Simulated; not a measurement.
# KNbO3 (P4mm): the gap up the ladder of methods, part 2 of 2

What gap does each level of theory give for KNbO3 (P4mm), and in what time?

Density functionals, hybrids and G0W0, plane waves, PAW. Known limits of the many-body steps: finite bands, screening cutoff and k mesh; no spin-orbit coupling in G0W0.

So far. Step 5 (HSE06 on the 4×4×4 mesh): Over mesh and listed points the gap is 2.860 eV, from k = (0.500, 0.500, 0.500) to k = Γ. The least direct gap found is 3.761 eV, at k = Γ. HSE06 against LDA: 2.860 − 1.506 = +1.354 eV. The runs also differ in mesh (6×6×6 and 4×4×4), so how much of this comes from the functional alone is not known. Step 6 (PBE0 on the 4×4×4 mesh): Over mesh and listed points the gap is 3.604 eV, from k = (0.500, 0.500, 0.500) to k = Γ. The least direct gap found is 4.488 eV, at k = Γ.

In doubt: masses and optical values from hybrid runs of this build are listed as unsure (steps 8, 9), which bears on the screening that GW takes from such a start.

### 7. G0W0@LDA, 4×4×4 mesh, 513 empty bands, screening to 230 eV

G0W0 replaces the xc potential by a self-energy built once from the orbitals of the start. Levels are corrected in the window of bands that the input names, at points of the mesh.

This step: G0W0 on LDA, plane waves, PAW.

Contents of input.yaml:

```yaml
crystal:
  lattice:
    - [3.996, 0.0, 0.0]
    - [0.0, 3.996, 0.0]
    - [0.0, 0.0, 4.063]
  atoms:
    - { symbol: K, position: [0.0, 0.0, 0.018] }
    - { symbol: Nb, position: [0.5, 0.5, 0.5] }
    - { symbol: O, position: [0.5, 0.5, 0.044] }
    - { symbol: O, position: [0.5, 0.0, 0.54] }
    - { symbol: O, position: [0.0, 0.5, 0.54] }
kpoints:
  mp_grid: { grid: [4, 4, 4] }
hamiltonian:
  xc: lda
scf:
  occupations: { method: fixed }
gw:
  n_empty_bands: 513
  ecut_chi: 230.0
  qp_bands: [v2, c2]
  qp_kpoints: band_edges
  screening: { model: contour_deformation }
```

Launch:

```sh
dft run input.yaml --threads 2 --pin off --max-ram 92160MiB --backend cuda --events-out ev --progress --plain --runs-dir out --devices 1 --max-vram 13GiB  # rebuilt from the run's record
```

Numbers of over 12 decimals in the logs are rounded to 6 here.

Output:

```text
GPUs: using 1 of 1 available (devices: 1).
[...]
GPU FFT provider: cuFFT
GPU libraries: cuBLAS 13.8.2, cuFFT 12.4.0, cuSOLVER 12.3.4
Crystal: 5 atoms, lattice volume = 64.878 Å³
Basis set: ecut = 420 eV, 1277 PW (Γ)
Bands: 25, of which v1, the nominal top of the filled ones, is band 20 counted from 1 (19 counted from 0)
Symmetry: 8 space group operations
[...]
k-points: 18 of 64 (time reversal used)
[...]
1    22     11.1491   -14.2440    -5.0110   -20.2109  0.7486    12.1240    12.1050  root
[...]
17    19      7.7376   -25.8655     4.3459   -21.0023  0.7106     7.2145     7.2204  root
    17    20      7.9434   -25.9252     4.3736   -21.0734  0.7075     7.4601     7.4652  root
    17    21     13.1706   -14.8364    -6.3457   -22.1718  0.7006    14.1974    14.1604  root
    17    22     13.1706   -14.8364    -6.3457   -22.1718  0.7006    14.1974    14.1604  root
[key lines of the parts left out:]
SCF converged after 8 iterations
Free energy (F): -7610.228302 eV
Fermi energy:    7.943369 eV
```

Wall time 25 s (1 × NVIDIA H100 80GB HBM3 (shared by 6 runs) with 2 threads of AMD EPYC 7R13 (Zen 3), shared host); peak memory 2.1 GiB; 41 s of CPU time.

This step gave:

- bands summed: 533
- RPA ε∞ on this mesh (eigenvalues): 5.024, 6.198, 6.198
- plane waves in the screening matrix: 487
- G0W0 gap over the corrected points: 2.896 eV
- k of the valence top: -0.5, -0.5, -0.5
- k of the conduction bottom: 0, 0, 0
- starting gap on the mesh: 1.502 eV
- Z at the valence top: 0.7075
- Z at the conduction bottom: 0.7744
- least direct G0W0 gap over the corrected points: 3.785 eV

Over 8 of 18 irreducible mesh points the G0W0 gap is 2.896 eV, from k = (-0.500, -0.500, -0.500) to k = Γ. The LDA gap of this run on the mesh is 1.502 eV. The two states that bound the G0W0 gap lie that far apart at the start, so the correction of the gap is 2.896 − 1.502 = +1.394 eV.

### 8. G0W0@HSE06, 4×4×4 mesh, 513 empty bands, screening to 230 eV

This step: G0W0 on HSE06, plane waves, PAW.

Changes to input.yaml since step 7:

```diff
@@ -14,3 +14,3 @@
 hamiltonian:
-  xc: lda
+  xc: hse06
 scf:
```

Output:

```text
GPUs: using 1 of 1 available (devices: 1).
[...]
GPU FFT provider: cuFFT
GPU libraries: cuBLAS 13.8.2, cuFFT 12.4.0, cuSOLVER 12.3.4
Crystal: 5 atoms, lattice volume = 64.878 Å³
Basis set: ecut = 420 eV, 1277 PW (Γ)
Bands: 25, of which v1, the nominal top of the filled ones, is band 20 counted from 1 (19 counted from 0)
Symmetry: 8 space group operations
[...]
k-points: 18 of 64 (time reversal used)
[...]
1    21     10.1840   -12.1877    -4.8984   -17.4443  0.8080    10.5434    10.5421  root
     1    22     11.8888   -13.7034    -4.7859   -18.9540  0.7897    12.3559    12.3534  root
[...]
17    19      7.0339   -25.9973     3.9741   -21.9893  0.7555     6.9999     7.0000  root
    17    20      7.2694   -26.0721     4.0129   -22.0618  0.7532     7.2721     7.2721  root
    17    21     14.1267   -14.5443    -5.7884   -20.7539  0.7521    14.5514    14.5480  root
    17    22     14.1267   -14.5443    -5.7884   -20.7539  0.7521    14.5514    14.5480  root
[key lines of the parts left out:]
Free energy (F): -7799.864987 eV
Fermi energy:    7.269411 eV
```

Wall time 57 s (1 × NVIDIA H100 80GB HBM3 (shared by 6 runs) with 2 threads); peak memory 2.3 GiB; 70 s of CPU time.

This step gave:

```yaml
bands_summed: 533
rpa_eps_infinity_on_this_mesh_eigenvalues: 3.871, 4.363, 4.363
plane_waves_in_the_screening_matrix: 487
g0w0_gap_over_the_corrected_points: 3.214 eV
k_of_the_valence_top: -0.5, -0.5, -0.5
k_of_the_conduction_bottom: 0, 0, 0
starting_gap_on_the_mesh: 2.860 eV
z_at_the_valence_top: 0.7532
z_at_the_conduction_bottom: 0.8090
least_direct_g0w0_gap_over_the_corrected_points: 4.174 eV
```

Over 8 of 18 irreducible mesh points the G0W0 gap is 3.214 eV, from k = (-0.500, -0.500, -0.500) to k = Γ. The HSE06 gap of this run on the mesh is 2.860 eV. The two states that bound the G0W0 gap lie that far apart at the start, so the correction of the gap is 3.214 − 2.860 = +0.354 eV. G0W0@HSE06 against G0W0@LDA with 533 bands: 3.214 − 2.896 = +0.318 eV, with the same mesh, files and cutoffs, and both edges at the same k points.

### 9. G0W0@PBE0, 4×4×4 mesh, 513 empty bands, screening to 230 eV

This step: G0W0 on PBE0, plane waves, PAW.

Changes to input.yaml since step 8:

```diff
@@ -14,3 +14,3 @@
 hamiltonian:
-  xc: hse06
+  xc: pbe0
 scf:
```

Output:

```text
GPUs: using 1 of 1 available (devices: 1).
[...]
GPU FFT provider: cuFFT
GPU libraries: cuBLAS 13.8.2, cuFFT 12.4.0, cuSOLVER 12.3.4
Crystal: 5 atoms, lattice volume = 64.878 Å³
Basis set: ecut = 420 eV, 1277 PW (Γ)
Bands: 25, of which v1, the nominal top of the filled ones, is band 20 counted from 1 (19 counted from 0)
Symmetry: 8 space group operations
[...]
k-points: 18 of 64 (time reversal used)
[...]
1    21     10.5322   -12.1649    -4.7855   -17.0564  0.8199    10.6383    10.6382  root
     1    22     12.2607   -13.6728    -4.6639   -18.5407  0.8033    12.4650    12.4646  root
[...]
17    19      6.6372   -26.0008     3.8232   -22.3955  0.7702     6.8545     6.8550  root
    17    20      6.8730   -26.0771     3.8623   -22.4698  0.7681     7.1274     7.1281  root
    17    21     14.5201   -14.5318    -5.6049   -20.3260  0.7704    14.7099    14.7094  root
    17    22     14.5201   -14.5318    -5.6049   -20.3260  0.7704    14.7099    14.7094  root
[key lines of the parts left out:]
Free energy (F): -7800.035342 eV
Fermi energy:    6.873047 eV
```

Elapsed: 53 s, on 1 × NVIDIA H100 80GB HBM3 (shared by 6 runs) with 2 threads; peak memory 2.2 GiB.

This step gave:

```
bands summed                                    : 533
RPA ε∞ on this mesh (eigenvalues)               : 3.644, 4.038, 4.038
plane waves in the screening matrix             : 487
G0W0 gap over the corrected points              : 3.454 eV
k of the valence top                            : -0.5, -0.5, -0.5
k of the conduction bottom                      : 0, 0, 0
starting gap on the mesh                        : 3.604 eV
Z at the valence top                            : 0.7681
Z at the conduction bottom                      : 0.8208
least direct G0W0 gap over the corrected points : 4.417 eV
```

Over 8 of 18 irreducible mesh points the G0W0 gap is 3.454 eV, from k = (-0.500, -0.500, -0.500) to k = Γ. The PBE0 gap of this run on the mesh is 3.604 eV. The two states that bound the G0W0 gap lie that far apart at the start, so the correction of the gap is 3.454 − 3.604 = −0.150 eV. G0W0@PBE0 against G0W0@HSE06 with 533 bands: 3.454 − 3.214 = +0.240 eV, with the same mesh, files and cutoffs, and both edges at the same k points. The program's warnings for this run: coarse exchange mesh.

### 10. The ladder

Each gap is the least one over the points named; times are wall times on shared hosts, not benchmarks. A G0W0 time includes the run's own self-consistent start. Runs with listed points see these and the mesh alone, so an edge that moves elsewhere is missed. Rows marked * are further runs, not shown as steps, whose inputs differ from the G0W0 step on the same start in the columns given; solver thresholds can differ too. Symmetry makes (0.500, 0.500, 0.500) and (-0.500, -0.500, -0.500) one point.

```
     level   mesh       files, cutoff  bands summed, screening                           points  gap (eV)               valence top  conduction bottom  least direct gap (eV)   time
       LDA  6×6×6  soft_2 PAW, 420 eV                        -                    mesh and path     1.506     (0.500, 0.500, 0.500)                  Γ                  2.368  3.5 s
   LDA+SOC  6×6×6  soft_2 PAW, 420 eV                        -           mesh and listed points     1.504     (0.500, 0.500, 0.500)                  Γ                  2.344  7.4 s
    r2SCAN  6×6×6  soft_2 PAW, 500 eV                        -           mesh and listed points     1.967     (0.500, 0.500, 0.500)                  Γ                  2.844  2.4 s
     HSE06  4×4×4  soft_2 PAW, 420 eV                        -           mesh and listed points     2.860     (0.500, 0.500, 0.500)                  Γ                  3.761   12 s
      PBE0  4×4×4  soft_2 PAW, 420 eV                        -           mesh and listed points     3.604     (0.500, 0.500, 0.500)                  Γ                  4.488   12 s
 G0W0@LDA*  4×4×4  soft_2 PAW, 420 eV               104, 69 eV  8 of 18 irreducible mesh points     2.817  (-0.500, -0.500, -0.500)                  Γ                  3.706    7 s
 G0W0@LDA*  4×4×4  soft_2 PAW, 420 eV              258, 138 eV  8 of 18 irreducible mesh points     2.814  (-0.500, -0.500, -0.500)                  Γ                  3.708   11 s
  G0W0@LDA  4×4×4  soft_2 PAW, 420 eV              533, 230 eV  8 of 18 irreducible mesh points     2.896  (-0.500, -0.500, -0.500)                  Γ                  3.785   25 s
G0W0@HSE06  4×4×4  soft_2 PAW, 420 eV              533, 230 eV  8 of 18 irreducible mesh points     3.214  (-0.500, -0.500, -0.500)                  Γ                  4.174   57 s
 G0W0@PBE0  4×4×4  soft_2 PAW, 420 eV              533, 230 eV  8 of 18 irreducible mesh points     3.454  (-0.500, -0.500, -0.500)                  Γ                  4.417   53 s
```

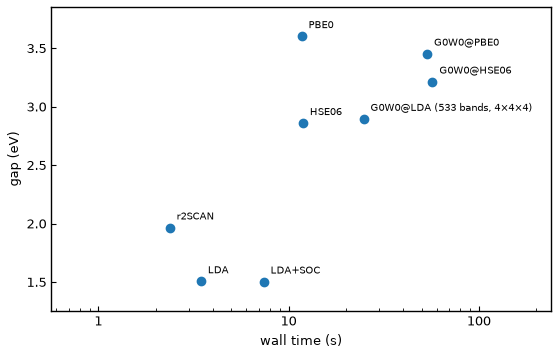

Gap against wall time for the runs shown as steps.

### 11. Outcome

```
LDA, over mesh and path                                           : 1.506 eV
LDA+SOC, over mesh and listed points                              : 1.504 eV
r2SCAN, over mesh and listed points                               : 1.967 eV
HSE06, over mesh and listed points                                : 2.860 eV
PBE0, over mesh and listed points                                 : 3.604 eV
G0W0@LDA (533 bands, 4×4×4), over 8 of 18 irreducible mesh points : 2.896 eV
G0W0@HSE06, over 8 of 18 irreducible mesh points                  : 3.214 eV
G0W0@PBE0, over 8 of 18 irreducible mesh points                   : 3.454 eV
known limits                                                      : finite bands, screening cutoff and k mesh; no spin-orbit coupling in G0W0
```

**Reading.** The rows run from 1.504 eV (LDA+SOC) to 3.604 eV (PBE0). They differ in mesh, plane-wave cutoff, bands and screening cutoff of G0W0 and the points over which the gap was sought as well as in level, so only pairs that share these are like for like. LDA+SOC against LDA: 1.504 − 1.506 = −0.002 eV, with the same mesh, set of files (read in its fully relativistic form for the spin-orbit run) and cutoff, and both edges at the same k points. The spin-orbit run sees mesh and listed points alone, so its gap is an upper bound: the coupling can move an edge off these points, the more so as this crystal has no centre of inversion, and the change over the zone, its sign included where it is small, is not known. PBE0 against HSE06: 3.604 − 2.860 = +0.744 eV, with the same mesh, files and cutoff, and both edges at the same k points. G0W0@HSE06 against G0W0@LDA with 533 bands: 3.214 − 2.896 = +0.318 eV, with the same mesh, files and cutoffs, and both edges at the same k points. G0W0@PBE0 against G0W0@HSE06 with 533 bands: 3.454 − 3.214 = +0.240 eV, with the same mesh, files and cutoffs, and both edges at the same k points. G0W0@LDA (533 bands, 4×4×4) moves the gap of its own start on the mesh by 2.896 − 1.502 = +1.394 eV, between the same two levels. Both edges that LDA shows over mesh and path lie at k points where levels were corrected. Levels at other points were not corrected, so a lower G0W0 gap elsewhere in the zone is not ruled out. G0W0@HSE06 moves the gap of its own start on the mesh by 3.214 − 2.860 = +0.354 eV, between the same two levels. Both edges that HSE06 shows over mesh and listed points lie at k points where levels were corrected. Levels at other points were not corrected, so a lower G0W0 gap elsewhere in the zone is not ruled out. G0W0@PBE0 moves the gap of its own start on the mesh by 3.454 − 3.604 = −0.150 eV, between the same two levels. Both edges that PBE0 shows over mesh and listed points lie at k points where levels were corrected. Levels at other points were not corrected, so a lower G0W0 gap elsewhere in the zone is not ruled out. What spin-orbit coupling does to the G0W0 levels was not computed, so no sum with the G0W0 gap is formed. For G0W0@LDA: from 104 bands and 69 eV to 533 bands and 230 eV the gap moves by 2.896 − 2.817 = +0.079 eV (rung by rung 2.817, 2.814, 2.896 eV); bands and screening cutoff rise together, so their parts are not told apart. The gap turns back along the series (2.817, 2.814, 2.896 eV), so no line is drawn and the limit is not known. The other G0W0 rows are shown at one basis each (533 bands), so their distance from the limit is not known here. For G0W0@PBE0: the program's warnings for this run: coarse exchange mesh. The G0W0 runs are scalar-relativistic. No pair of G0W0 runs that differ in the mesh alone is shown (4×4×4 is a supercell whose nearest images lie 16 Å apart), so the error from the mesh is not known here. G0W0@LDA runs of this series with other atomic data on the same mesh, not shown as steps, give 2.943 eV (hard PAW, 930 eV, 781 bands, screening to 299 eV); where bands and cutoffs differ too, the part of the files is not isolated.

[Paths, hosts, dates, memory and timing lines, banners, echoed tables and standing remarks are left out of the program output.]

[Logs are printed without paths, hosts, clocks, repeated set-up lines and the standing remarks that a program may print on its own settings, such as how far it seeks lower states.]

[Runs of the session that timed out or met a known fault of the program may be left out.]

[Cells called generated may have been cut or substituted from an entry of the Crystallography Open Database or the Materials Project.]

[Hosts, paths, dates, database ids (printed as entryN), source tags and the programs' standing remarks are cut or masked in the printed files.]

[Where an RPA ε∞ is given, it is that of the G0W0 mesh and is not shown converged in it. Names of k-points follow the symmetry that the program found, which can be lower than the space group named. Band edges on a path are those of the sampled points; other points can move an edge, and change direct to indirect where valleys lie close.]

[Hybrid gaps are those of their k-mesh and are not shown converged in it.]
